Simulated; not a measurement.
**Ta2Se (P4/nmm): relaxation of cell and ions from a Python script**

What cell does Ta2Se (P4/nmm) relax to? Wanted for Ta2Se (P4/nmm): a relaxation of cell and ions.

Program: an electronic-structure code, driven from Python. Level of theory: DFT LDA, plane waves, PAW. These are calculated values, not measurements.

**What is known from experiment.**

Ta₂Se, layered tetragonal phase (P4/nmm)

Q: What does the structure look like?
A: A double layer of Ta1 atoms lies between Ta2 layers, with selenium on the outside. Powder X-ray refinement of an arc-melted sample containing about 6.5 wt% 1T-TaSe₂ gives bond lengths of 2.831 ± 0.002 Å for Ta1–Ta1, 2.895 ± 0.002 Å for Ta1–Ta2 and 2.665 ± 0.003 Å for Ta2–Se [1].

Q: Is it a superconductor?
A: Yes. Susceptibility, resistivity and heat capacity of arc-melted polycrystals together show bulk superconductivity below 3.8 ± 0.1 K [1].

Q: What is the electronic specific heat?
A: Extrapolating Cp/T against T² in a field of 1 T gives a coefficient of 12.4 ± 0.1 mJ/(mol K²), per mole of Ta₂Se [1]. Electron-phonon coupling raises this above the bare band-structure value, by a factor of roughly 1.6 if the coupling constant below is used.

Q: What is the Debye temperature?
A: The T³ term of the same fit gives 271 ± 1 K, counting three atoms per formula unit [1]. The uncertainty of that term implies nearer ±3 K.

Q: How strong is the electron-phonon coupling?
A: The inverted McMillan equation, with μ* set to 0.13, gives λ = 0.61, which the source reads as weak coupling [1].

Sources

[1] "Superconductivity in Metal-Rich Chalcogenide Ta2Se" (2020, arXiv:2006.11895)

The runs below aren't set against these values.

## 1. The system

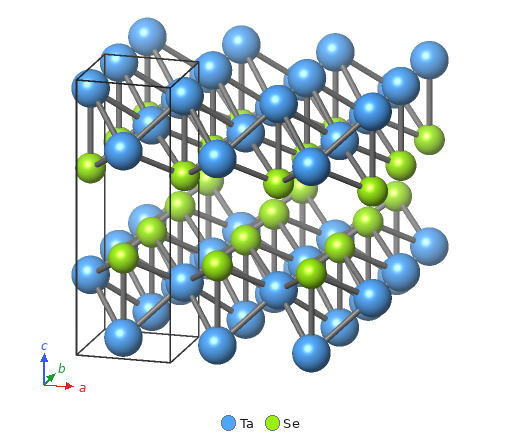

The structure that the script starts from, seen slightly off an axis (tantalum blue, selenium green). 3×3×1 cells are drawn. Atoms on cell faces are repeated.

The script holds or builds the structure itself.

## 2. Script

File ta2se_vcrelax.py:

```python
"""Variable-cell relaxation of Ta2Se."""

from pathlib import Path

import dft
from ase import Atoms
from ase.data import atomic_numbers
from ase.io import write
from ase.neighborlist import neighbor_list
import numpy as np
from pymatgen.core import Lattice, Structure
from pymatgen.io.ase import AseAtomsAdaptor
import spglib

def edges_and_angles(cell):
    cell = np.asarray(cell)
    a, b, c = np.linalg.norm(cell, axis=1)
    cosines = cell[1] @ cell[2] / (b * c), cell[0] @ cell[2] / (a * c), cell[0] @ cell[1] / (a * b)
    return (a, b, c, *np.degrees(np.arccos(cosines)))

pmg_structure = Structure(
    Lattice([(3.375, 0.0, 0.0), (0.0, 3.375, 0.0), (0.0, 0.0, 9.832)]),
    ["Ta", "Ta", "Ta", "Ta", "Se", "Se"],
    [
        (0.5, 0.0, 0.7553),
        (0.0, 0.5, 0.2447),
        (0.5, 0.0, 0.0776),
        (0.0, 0.5, 0.9224),
        (0.5, 0.0, 0.3665),
        (0.0, 0.5, 0.6335),
    ],
)
structure = dft.Crystal.from_ase(AseAtomsAdaptor.get_atoms(pmg_structure))

# every cell quantity that the symmetry leaves free
job = (
    structure.calculation()
    .functional("lda")
    .kpoints(10, 10, 4)
    .basis(24 * dft.Ha)
    .occupations(dft.OccupationsMethod.FERMI_DIRAC)
    .relax(force_tolerance=0.1, cell=True)
    .potential_components()
)
steps = []


def follow(event):
    if event["event"] != "relax_step":
        return
    row = event["data"]
    steps.append(row)
    print(f"step {row['step']:3d}  E = {row['lagrangian_ev']:.5f} eV  largest force component = {row['allowed_force_max_ev_ang']:.4f} eV/A  P = {row['pressure_gpa']:.3f} GPa")


outcome = job.session().plan(threads=1).execute(on_event=follow)
data = outcome.report

first, last = steps[0], steps[-1]
symbols = [site.symbol for site in outcome.lattice.sites]
print(f"energy gained {first['lagrangian_ev'] - last['lagrangian_ev']:.4f} eV in {len(steps) - 1} steps")
for label, vectors in (("before", first["cell_ang"]), ("after", outcome.lattice.cell_ang)):
    print(label, "a b c (A) {:.4f} {:.4f} {:.4f}  angles {:.2f} {:.2f} {:.2f}".format(*edges_and_angles(vectors)), f" V = {abs(np.linalg.det(vectors)):.3f} A^3")
print("final stress xx yy zz (GPa, compression positive):", np.round(np.diag(data["stress_gpa"]), 3) + 0.0)

final = Atoms(symbols, positions=last["positions_ang"], cell=outcome.lattice.cell_ang, pbc=True)
i, j, d = neighbor_list("ijd", final, 4.5)
print("neighbours within 1.1 times the shortest distance of each atom (A)")
for atom in range(len(final)):
    near = [m for m in np.argsort(d) if i[m] == atom]
    shell = [m for m in near if d[m] < 1.1 * d[near[0]]]
    print(f"{symbols[atom]}{atom} ({len(shell)}):", ", ".join(f"{symbols[j[m]]} {d[m]:.3f}" for m in shell))

print("relaxed fractional positions")
for site in outcome.lattice.sites:
    print(f"  {site.symbol:2s}", " ".join(f"{v % 1:8.5f}" for v in np.round(site.position_frac, 5)))

relaxed = Atoms(symbols, positions=[site.position_ang for site in outcome.lattice.sites], cell=outcome.lattice.cell_ang, pbc=True)
write("relaxed.extxyz", relaxed, format="extxyz")

fractions = [site.position_frac for site in outcome.lattice.sites]
numbers = [atomic_numbers[s] for s in symbols]
for tolerance in (1e-3, 1e-2, 1e-1):
    print(f"space group at {tolerance} A:", spglib.get_spacegroup((outcome.lattice.cell_ang, fractions, numbers), symprec=tolerance))

print(f"free energy      {data['free_energy_ev']:.5f} eV")
print(f"per atom         {data['free_energy_ev'] / len(outcome.lattice.sites):.5f} eV")
print(f"SCF iterations   {data['n_iterations']}  (converged: {data['converged']})")

folder = Path(outcome.write_results("parts"))
text = (folder / "v_comp_z.tsv").read_text().splitlines()
rows = np.array([line.split() for line in text if not line.startswith("#")], dtype=float)
print(text[0])
print(np.array2string(rows[:: max(len(rows) // 12, 1)], precision=3, suppress_small=True))
```

## 3. What the engine is handed

The package turns the script's settings into the engine's input:

```yaml
crystal:
  lattice:
    - [3.375, 0.0, 0.0]
    - [0.0, 3.375, 0.0]
    - [0.0, 0.0, 9.832]
  atoms:
    - { symbol: Ta, position: [0.5, 0.0, 0.7553] }
    - { symbol: Ta, position: [0.0, 0.5, 0.2447] }
    - { symbol: Ta, position: [0.5, 0.0, 0.0776] }
    - { symbol: Ta, position: [0.0, 0.5, 0.9224] }
    - { symbol: Se, position: [0.5, 0.0, 0.3665] }
    - { symbol: Se, position: [0.0, 0.5, 0.6335] }
basis:
  ecutwfc: 653.073269903712
kpoints:
  mp_grid:
    grid: [10, 10, 4]
hamiltonian:
  xc: lda
scf:
  occupations:
    method: fermi_dirac
relax:
  f_tol: 0.1
  cell: {}
output:
  write_potential_components: true
```

## 4. Launch

On the command line:

```console
python ta2se_vcrelax.py
```

The program printed:

```text
step   1  E = -49499.86063 eV  largest force component = 0.3125 eV/A  P = -6.627 GPa
step   2  E = -49498.60348 eV  largest force component = 2.9690 eV/A  P = 29.058 GPa
step   3  E = -49499.93911 eV  largest force component = 0.2235 eV/A  P = -0.556 GPa
step   4  E = -49499.94846 eV  largest force component = 0.1945 eV/A  P = 0.681 GPa
step   5  E = -49499.95317 eV  largest force component = 0.0199 eV/A  P = -0.014 GPa
step   6  E = -49499.95328 eV  largest force component = 0.0035 eV/A  P = -0.023 GPa
step   7  E = -49499.95332 eV  largest force component = 0.0008 eV/A  P = -0.002 GPa
step   8  E = -49499.95324 eV  largest force component = 0.0009 eV/A  P = -0.002 GPa
energy gained 0.0926 eV in 7 steps
before a b c (A) 3.3750 3.3750 9.8320  angles 90.00 90.00 90.00  V = 111.993 A^3
after a b c (A) 3.3321 3.3321 9.7298  angles 90.00 90.00 90.00  V = 108.027 A^3
final stress xx yy zz (GPa, compression positive): [ 0.     0.    -0.006]
neighbours within 1.1 times the shortest distance of each atom (A)
Ta0 (8): Se 2.641, Se 2.641, Se 2.641, Se 2.641, Ta 2.860, Ta 2.860, Ta 2.860, Ta 2.860
Ta1 (8): Se 2.641, Se 2.641, Se 2.641, Se 2.641, Ta 2.860, Ta 2.860, Ta 2.860, Ta 2.860
Ta2 (9): Ta 2.788, Ta 2.788, Ta 2.788, Ta 2.788, Se 2.814, Ta 2.860, Ta 2.860, Ta 2.860, Ta 2.860
Ta3 (9): Ta 2.788, Ta 2.788, Ta 2.788, Ta 2.788, Se 2.814, Ta 2.860, Ta 2.860, Ta 2.860, Ta 2.860
Se4 (5): Ta 2.641, Ta 2.641, Ta 2.641, Ta 2.641, Ta 2.814
Se5 (5): Ta 2.641, Ta 2.641, Ta 2.641, Ta 2.641, Ta 2.814
relaxed fractional positions
  Ta  0.50000  0.00000  0.75682
  Ta  0.00000  0.50000  0.24318
  Ta  0.50000  0.00000  0.07661
  Ta  0.00000  0.50000  0.92339
  Se  0.50000  0.00000  0.36581
  Se  0.00000  0.50000  0.63419
space group at 0.001 A: P4/nmm (129)
space group at 0.01 A: P4/nmm (129)
space group at 0.1 A: P4/nmm (129)
free energy      -49499.95324 eV
per atom         -8249.99221 eV
SCF iterations   8  (converged: True)
# z_ang	v_loc[eV]	v_h[eV]	v_xc[eV]
[[  0.      3.857   4.268 -12.857]
 [  0.757  -3.716   7.872 -13.903]
 [  1.514   5.206   4.479 -12.36 ]
 [  2.27  -13.347  16.181 -13.876]
 [  3.027 -15.059  20.72  -13.429]
 [  3.784  12.988  -0.914 -11.769]
 [  4.541  74.004 -55.609  -8.231]
 [  5.297  68.08  -50.716  -8.639]
 [  6.054   4.281   7.252 -12.184]
 [  6.811 -15.993  20.592 -13.656]
 [  7.568 -10.638  14.369 -13.659]
 [  8.324   5.04    4.44  -12.544]
 [  9.081  -3.509   7.76  -13.878]]
```

Run time: 5.2 min. Hardware: 1 thread of Arm Neoverse V1, shared host; peak memory 0.87 GiB.

File relaxed.extxyz afterwards:

```xyz
6
Lattice="3.3320641180623127 5.899689817631436e-34 0.0 5.899689817631436e-34 3.3320641180623127 0.0 0.0 0.0 9.729846992392847" Properties=species:S:1:pos:R:3 pbc="T T T"
Ta       1.66603206       0.00000000       7.36375487
Ta       0.00000000       1.66603206       2.36609213
Ta       1.66603206       0.00000000       0.74536351
Ta       0.00000000       1.66603206       8.98448348
Se       1.66603206       0.00000000       3.55930209
Se       0.00000000       1.66603206       6.17054491
```

Lines on the test bed's own set-up are left out of the output.

## 5. The run's own record

The report of the run holds:

| item | value |
| --- | --- |
| SCF cycles in all | 64 |
| k-points solved | 63 |
| plane waves | 4097 |
| bands | 51 |
| valence electrons | 84 |
| free energy (eV) | -49499.95324 |
| Fermi level (eV) | 17.285 |
| lowest empty less highest filled level on the mesh, by band count (eV) | -0.390 |
| pressure (GPa; positive when compressed) | 0.00 |

## 6. The relaxation, step by step

Relaxation path:

| step | energy from step 1 (eV/cell) | largest force component (eV/Å) | pressure (GPa) | volume (Å³) |
| --- | --- | --- | --- | --- |
| 1 | 0.0000 | 0.3125 | -6.63 | 111.99 |
| 2 | 1.2572 | 2.9690 | 29.06 | 98.11 |
| 3 | -0.0785 | 0.2235 | -0.56 | 106.98 |
| 4 | -0.0878 | 0.1945 | 0.68 | 108.56 |
| 5 | -0.0925 | 0.0199 | -0.01 | 108.11 |
| 6 | -0.0927 | 0.0035 | -0.02 | 108.13 |
| 7 | -0.0927 | 0.0008 | 0.00 | 108.03 |
| 8 | -0.0926 | 0.0009 | 0.00 | 108.03 |

Step 1 is the start. Step 8 repeats the geometry before it on a plane-wave basis chosen anew for that cell, so its energy need not be comparable with the rows above. Step 2 was tried and not accepted.

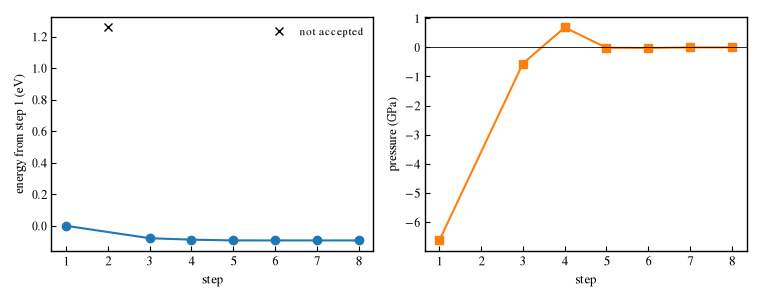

Energy and pressure along the relaxation.

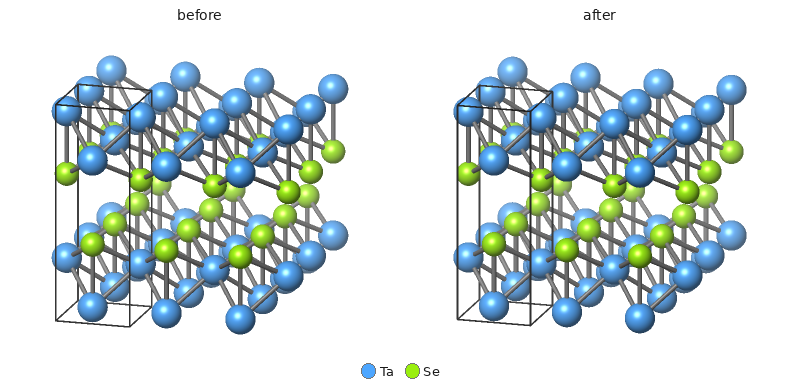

The structure before (left) and after (right) the relaxation, drawn at the same scale.

|  | before | after | change |
| --- | --- | --- | --- |
| a (Å) | 3.375 | 3.332 | -1.3 % |
| b (Å) | 3.375 | 3.332 | -1.3 % |
| c (Å) | 9.832 | 9.730 | -1.0 % |
| volume (Å³/atom) | 18.67 | 18.00 | -3.5 % |
| shortest distance (Å) | 2.670 | 2.641 | -1.1 % |
| space group (0.01 Å) | P4/nmm | P4/nmm | same |

The run keeps the 16 symmetry operations of the start, so it could not have lowered the symmetry.

## 7. Outcome

```
                                         quantity                                                                      value
                                      free energy                                        -49499.9532 eV (-8249.9922 eV/atom)
                          moves of the relaxation                                                                          5
energy gained (ahead of the last change of basis)                                                              15.4 meV/atom
                     last largest force component                                                                0.0009 eV/Å
                        relaxed conventional cell  a = 3.332 Å, b = 3.332 Å, c = 9.730 Å, α = 90.00°, β = 90.00°, γ = 90.00°
                           space group at the end                                                                     P4/nmm
```

In words: The volume shrank by 3.5 % over 5 moves, and the space group stayed P4/nmm. Energies along a relaxation are free energies. Rows at an unchanged volume are solved on a plane-wave basis chosen afresh for that cell, so the energy jumps there and such rows are no steps of the walk. Spin-orbit coupling, which matters for elements this heavy, is left out.
